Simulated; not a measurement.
**Molecular dynamics, with input and output: Si3H8S (part 1 of 2)**

Si3H8S, SMILES [SiH3][SiH2]S[SiH3], computed with RKS revPBE/def2-SVP.

The geometry comes from this level: PBE0-D4/def2-TZVP. Figures and captions count atoms from 1; the log counts them from 0 in places.

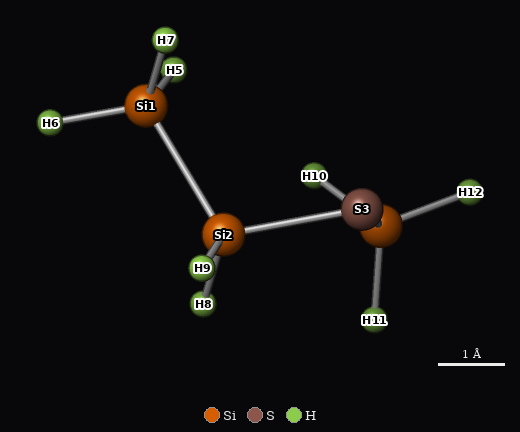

*The input geometry (ball-and-stick view, seen at a tilt; atoms are numbered from 1 in the order of the input).*

Bond lengths as drawn: H–Si 1.48 to 1.49 Å, Si–Si 2.34 Å and S–Si 2.14 to 2.15 Å.

Input
```yaml
crystal:
  periodic: [false, false, false]
  atoms:
    - {symbol: Si, position_ang: [-0.838919, 1.981684, -0.042750]}
    - {symbol: Si, position_ang: [-0.204929, 0.151810, 1.268779]}
    - {symbol: S, position_ang: [1.716569, -0.575576, 0.642399]}
    - {symbol: Si, position_ang: [1.007470, -1.864004, -0.906598]}
    - {symbol: H, position_ang: [-0.869181, 1.588961, -1.476221]}
    - {symbol: H, position_ang: [-2.187539, 2.472968, 0.352783]}
    - {symbol: H, position_ang: [0.149299, 3.077394, 0.140023]}
    - {symbol: H, position_ang: [-1.202855, -0.950231, 1.168531]}
    - {symbol: H, position_ang: [-0.068552, 0.543110, 2.696181]}
    - {symbol: H, position_ang: [0.035545, -1.150712, -1.775316]}
    - {symbol: H, position_ang: [0.345524, -3.063602, -0.335581]}
    - {symbol: H, position_ang: [2.194468, -2.266899, -1.698333]}
basis:
  gaussian: {orbitals: def2-SVP}
hamiltonian: {xc: {name: revPBE}}
md: {timestep: 1 fs, n_steps: 20, ensemble: nve, temperature: 700, initial_velocities: maxwell_boltzmann, seed: 136}
```

Hardware: 4 threads of Arm Neoverse V1, 23 GiB of memory available, shared host.

Launched with:
```bash
dft run in.yaml --threads 4 --pin off --events-out ev --progress --plain --max-ram 10444MiB
```

Output
```
Functional definition: revPBE
  name "revPBE"
  cite "Zhang & Yang, Phys. Rev. Lett. 80, 890 (1998) doi:10.1103/PhysRevLett.80.890"
  cite "Perdew, Burke & Ernzerhof, Phys. Rev. Lett. 77, 3865 (1996) doi:10.1103/PhysRevLett.77.3865"
  parameter kappa = 1.245
  parameter beta = 0.06672455060314922
  exchange = pbe_x(kappa = kappa, mu = beta*pi^2/3)
  correlation = pbe_c(beta = beta)
1257 factors; their error is unknown
mean field evaluation 1: about -34580.4076 eV, gradient 1.7e1 eV
mean field evaluation 2: about -34581.4382 eV, gradient 8.4e0 eV
mean field evaluation 4: about -34581.6928 eV, gradient 8.1e-1 eV
mean field evaluation 8: about -34581.5832 eV, gradient 1.4e-1 eV
mean field evaluation 16: about -34581.5832 eV, gradient 2.7e-5 eV
mean field -34581.58321130 eV, -1270.8497427763 hartree, gradient 2.7e-5 eV, S^2 0.000000; 0 other end points of the search recorded, 0 dependent functions left out
the calculation of the forces begins
reference -34581.58326232 eV, -1270.8497446512 hartree; 33, 33 occupied and 79, 79 virtual orbitals, 1257 factors
md step     0: t =     0.00 fs  T =   700.0 K  F+E_penalty+E_count = -34581.58321130 eV  E_kin = 0.904820 eV  conserved = -34580.67839131 eV  (25 SCF iters)
these checks for a lower state are left out or cut short: starts, cluster_reference, orbital_swaps, neighbouring_geometries, increment
1257 factors; their error is unknown
mean field -34581.50867411 eV, -1270.8470035850 hartree, gradient 1.2e-5 eV, S^2 0.000000; 0 other end points of the search recorded, 0 dependent functions left out
[... from here on the field's lines of each further geometry are left out, up to the last ...]
md step     1: t =     1.00 fs  T =   645.3 K  F+E_penalty+E_count = -34581.50867411 eV  E_kin = 0.834172 eV  conserved = -34580.67450258 eV  (27 SCF iters)
md step     2: t =     2.00 fs  T =   530.5 K  F+E_penalty+E_count = -34581.35378579 eV  E_kin = 0.685708 eV  conserved = -34580.66807766 eV  (28 SCF iters)
md step     3: t =     3.00 fs  T =   425.4 K  F+E_penalty+E_count = -34581.21388180 eV  E_kin = 0.549863 eV  conserved = -34580.66401866 eV  (28 SCF iters)
md step     4: t =     4.00 fs  T =   376.0 K  F+E_penalty+E_count = -34581.15063582 eV  E_kin = 0.486079 eV  conserved = -34580.66455645 eV  (28 SCF iters)
md step     5: t =     5.00 fs  T =   379.7 K  F+E_penalty+E_count = -34581.15819379 eV  E_kin = 0.490743 eV  conserved = -34580.66745096 eV  (28 SCF iters)
md step     6: t =     6.00 fs  T =   405.2 K  F+E_penalty+E_count = -34581.19319659 eV  E_kin = 0.523714 eV  conserved = -34580.66948266 eV  (27 SCF iters)
md step     7: t =     7.00 fs  T =   426.6 K  F+E_penalty+E_count = -34581.22146950 eV  E_kin = 0.551483 eV  conserved = -34580.66998668 eV  (28 SCF iters)
md step     8: t =     8.00 fs  T =   433.8 K  F+E_penalty+E_count = -34581.23097914 eV  E_kin = 0.560720 eV  conserved = -34580.67025936 eV  (27 SCF iters)
md step     9: t =     9.00 fs  T =   421.3 K  F+E_penalty+E_count = -34581.21585111 eV  E_kin = 0.544601 eV  conserved = -34580.67125022 eV  (28 SCF iters)
md step    10: t =    10.00 fs  T =   381.1 K  F+E_penalty+E_count = -34581.16453625 eV  E_kin = 0.492643 eV  conserved = -34580.67189359 eV  (28 SCF iters)
md step    11: t =    11.00 fs  T =   314.7 K  F+E_penalty+E_count = -34581.07630892 eV  E_kin = 0.406828 eV  conserved = -34580.66948126 eV  (27 SCF iters)
md step    12: t =    12.00 fs  T =   257.2 K  F+E_penalty+E_count = -34580.99647155 eV  E_kin = 0.332394 eV  conserved = -34580.66407802 eV  (28 SCF iters)
md step    13: t =    13.00 fs  T =   266.2 K  F+E_penalty+E_count = -34581.00634248 eV  E_kin = 0.344041 eV  conserved = -34580.66230113 eV  (28 SCF iters)
md step    14: t =    14.00 fs  T =   356.8 K  F+E_penalty+E_count = -34581.12944762 eV  E_kin = 0.461160 eV  conserved = -34580.66828765 eV  (28 SCF iters)
md step    15: t =    15.00 fs  T =   466.5 K  F+E_penalty+E_count = -34581.27851954 eV  E_kin = 0.603044 eV  conserved = -34580.67547538 eV  (27 SCF iters)
md step    16: t =    16.00 fs  T =   516.8 K  F+E_penalty+E_count = -34581.34482677 eV  E_kin = 0.667960 eV  conserved = -34580.67686711 eV  (27 SCF iters)
md step    17: t =    17.00 fs  T =   485.9 K  F+E_penalty+E_count = -34581.30069078 eV  E_kin = 0.628013 eV  conserved = -34580.67267814 eV  (27 SCF iters)
md step    18: t =    18.00 fs  T =   414.1 K  F+E_penalty+E_count = -34581.20265722 eV  E_kin = 0.535290 eV  conserved = -34580.66736686 eV  (26 SCF iters)
md step    19: t =    19.00 fs  T =   357.6 K  F+E_penalty+E_count = -34581.12730922 eV  E_kin = 0.462263 eV  conserved = -34580.66504637 eV  (27 SCF iters)
the calculation of the forces begins
reference -34581.10994703 eV, -1270.8323506351 hartree; 33, 33 occupied and 79, 79 virtual orbitals, 1257 factors
1257 factors; their error is unknown
mean field -34581.10989558 eV, -1270.8323487445 hartree, gradient 1.3e-5 eV, S^2 0.000000; 1 other end points of the search recorded, 0 dependent functions left out
the calculation of the forces begins
reference -34581.10994703 eV, -1270.8323506351 hartree; 33, 33 occupied and 79, 79 virtual orbitals, 1257 factors
md step    20: t =    20.00 fs  T =   343.3 K  F+E_penalty+E_count = -34581.10989558 eV  E_kin = 0.443703 eV  conserved = -34580.66619212 eV  (26 SCF iters)
```

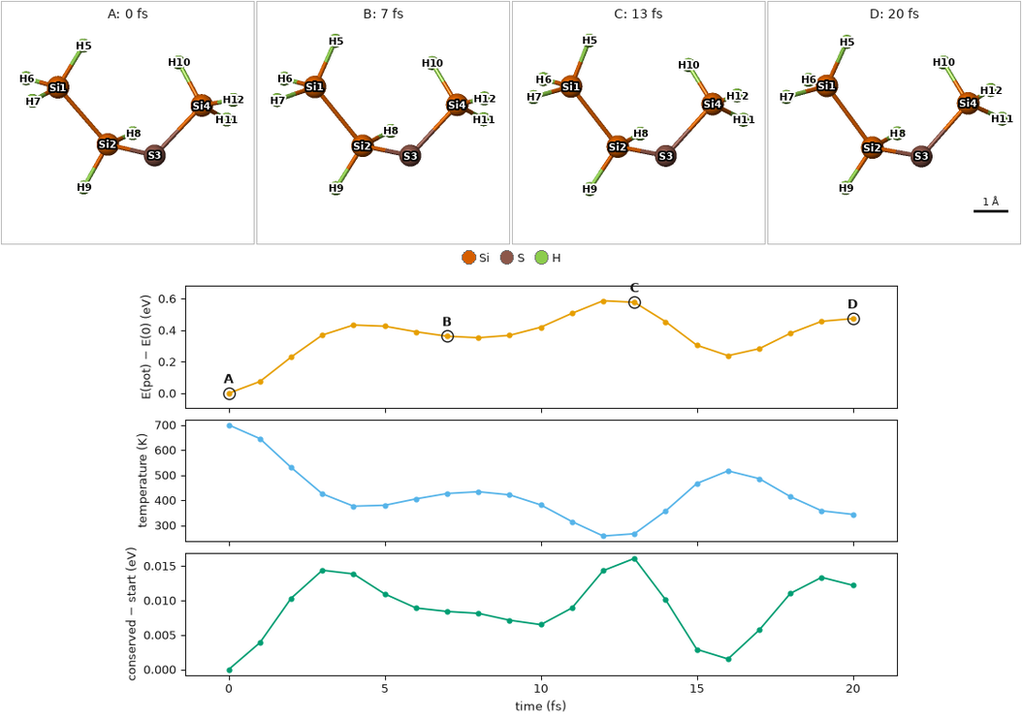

*Frames of the molecular dynamics (ball-and-stick, seen at a tilt) above the curves, on which the letters mark them.*

The trajectory kept here has 21 frames over 20 fs. The temperature starts at 700 K, ranges from 257 to 700 K and averages 378 K over the second half. The potential energy ends 0.473 eV above its first value. The conserved quantity stays within 0.016 eV. After an unweighted best fit of the last frame on the first, the root-mean-square displacement is 0.26 Å, and H6 has moved furthest (0.43 Å).

```
Total energy: -34581.10994703 eV, -1270.8323506351 hartree
Atom 0 at    -0.806164     1.939783    -0.110916 Å, force     0.630845     1.039476     0.302694 eV/Å
Atom 1 at    -0.187023     0.196818     1.369570 Å, force    -1.392682    -1.399068    -1.509577 eV/Å
Atom 2 at     1.703259    -0.601558     0.676219 Å, force     0.366050    -0.301923     0.133670 eV/Å
Atom 3 at     0.990126    -1.845424    -0.967380 Å, force    -0.058309     1.325981    -0.432330 eV/Å
Atom 4 at    -0.797996     1.750722    -1.609056 Å, force     0.183949    -0.208239     0.162203 eV/Å
Atom 5 at    -2.198155     1.971379     0.322300 Å, force    -1.105291     0.346266     0.076518 eV/Å
Atom 6 at    -0.187986     3.359523     0.210639 Å, force    -0.278650    -1.028297    -0.175609 eV/Å
Atom 7 at    -1.397379    -0.963796     1.251179 Å, force     1.379507     1.311090     0.212884 eV/Å
Atom 8 at    -0.122498     0.665441     2.752321 Å, force     0.156765     0.208093     0.735662 eV/Å
Atom 9 at    -0.200339    -1.195993    -1.676618 Å, force     0.257457    -0.203901     0.246161 eV/Å
Atom 10 at     0.680010    -3.183661    -0.537302 Å, force    -0.412426    -1.113266     0.434977 eV/Å
Atom 11 at     2.116117    -1.930503    -1.932562 Å, force     0.272784     0.023790    -0.187253 eV/Å
Dipole moment:    -0.123810    -0.064093    -0.061624 e Å
```

Trajectory as extended XYZ (Å, eV, eV/Å), 17 of the 21 frames kept, from step=0 to step=20
```
12
Properties=species:S:1:pos:R:3:forces:R:3 step=0 time_fs=0.0 energy=-34581.58321 temperature=700.0
Si   -0.8389    1.9817   -0.0428    0.0043  -0.0415   0.0495
Si   -0.2049    0.1518    1.2688   -0.2203   0.1597   0.0834
S     1.7166   -0.5756    0.6424    0.7005   0.1540   0.2368
Si    1.0075   -1.8640   -0.9066   -0.0149  -0.1452  -0.1684
H    -0.8692    1.5890   -1.4762   -0.0153  -0.0692  -0.3288
H    -2.1875    2.4730    0.3528   -0.3160   0.1246   0.0832
H     0.1493    3.0774    0.1400    0.2231   0.2582   0.0374
H    -1.2029   -0.9502    1.1685   -0.2636  -0.2402   0.0045
H    -0.0686    0.5431    2.6962    0.0181   0.0990   0.3359
H     0.0355   -1.1507   -1.7753   -0.2279   0.1313  -0.2436
H     0.3455   -3.0636   -0.3356   -0.1675  -0.3216   0.1080
H     2.1945   -2.2669   -1.6983    0.2795  -0.1090  -0.1981
12
Properties=species:S:1:pos:R:3:forces:R:3 step=1 time_fs=1.0 energy=-34581.50867 temperature=645.3
Si   -0.8359    1.9770   -0.0468    0.5913   0.2413   0.0541
Si   -0.2017    0.1554    1.2751   -0.8627  -0.6546  -0.5004
S     1.7136   -0.5771    0.6432    0.7410   0.1612   0.2754
Si    1.0077   -1.8636   -0.9090   -0.0767   0.5669  -0.3502
H    -0.8931    1.6047   -1.4826    0.0673  -0.0847  -0.3616
H    -2.1624    2.4518    0.3447   -0.8114   0.2519   0.2440
H     0.1217    3.1308    0.1627    0.0027  -0.1431  -0.0684
H    -1.2398   -0.9927    1.1549    0.3669   0.4865   0.1036
H    -0.0747    0.5489    2.6779    0.0497   0.1942   0.7689
H     0.0029   -1.1530   -1.7579   -0.0810   0.0801  -0.1940
H     0.3603   -3.0344   -0.3527   -0.4302  -0.9200   0.3811
H     2.1931   -2.2359   -1.6947    0.4432  -0.1797  -0.3525
12
Properties=species:S:1:pos:R:3:forces:R:3 step=2 time_fs=2.0 energy=-34581.35379 temperature=530.5
Si   -0.8327    1.9723   -0.0509    1.0211   0.5321   0.0237
Si   -0.1987    0.1588    1.2813   -1.2888  -1.2159  -0.9556
S     1.7109   -0.5786    0.6440    0.7723   0.1646   0.3110
Si    1.0080   -1.8631   -0.9115   -0.1354   1.1546  -0.5497
H    -0.9165    1.6196   -1.4924    0.1452  -0.0816  -0.3220
H    -2.1451    2.4331    0.3389   -1.1851   0.3328   0.3701
H     0.0941    3.1829    0.1847   -0.1741  -0.5246  -0.1751
H    -1.2732   -1.0306    1.1423    0.7957   0.9852   0.1900
H    -0.0803    0.5566    2.6670    0.0688   0.2636   1.0825
H    -0.0305   -1.1546   -1.7423    0.0933   0.0114  -0.1263
H     0.3709   -3.0140   -0.3661   -0.6296  -1.4044   0.5963
H     2.1960   -2.2067   -1.6944    0.5165  -0.2178  -0.4448
12
Properties=species:S:1:pos:R:3:forces:R:3 step=4 time_fs=4.0 energy=-34581.15064 temperature=376.0
Si   -0.8252    1.9637   -0.0591    0.9514   1.1139  -0.0119
Si   -0.1941    0.1642    1.2925   -1.6371  -1.6305  -1.1208
S     1.7061   -0.5813    0.6460    0.8187   0.1565   0.3629
Si    1.0083   -1.8607   -0.9172   -0.3702   1.3172  -0.7043
H    -0.9582    1.6472   -1.5202    0.2825  -0.0432  -0.0707
H    -2.1457    2.4052    0.3385   -1.1735   0.2356   0.3887
H     0.0328    3.2690    0.2227   -0.3200  -1.0557  -0.3458
H    -1.3147   -1.0751    1.1233    1.1867   1.4469   0.3082
H    -0.0896    0.5797    2.6771    0.0553   0.2236   1.0128
H    -0.0929   -1.1581   -1.7142    0.4194  -0.1180  -0.0077
H     0.3737   -3.0154   -0.3751   -0.5292  -1.4444   0.5762
H     2.2163   -2.1545   -1.7068    0.3159  -0.2020  -0.3876
```

Run time: the run behind this (12 atoms in its input) needed 26 s on 4 threads of Arm Neoverse V1. The machine was shared, so the time is rough. The program was a development build.
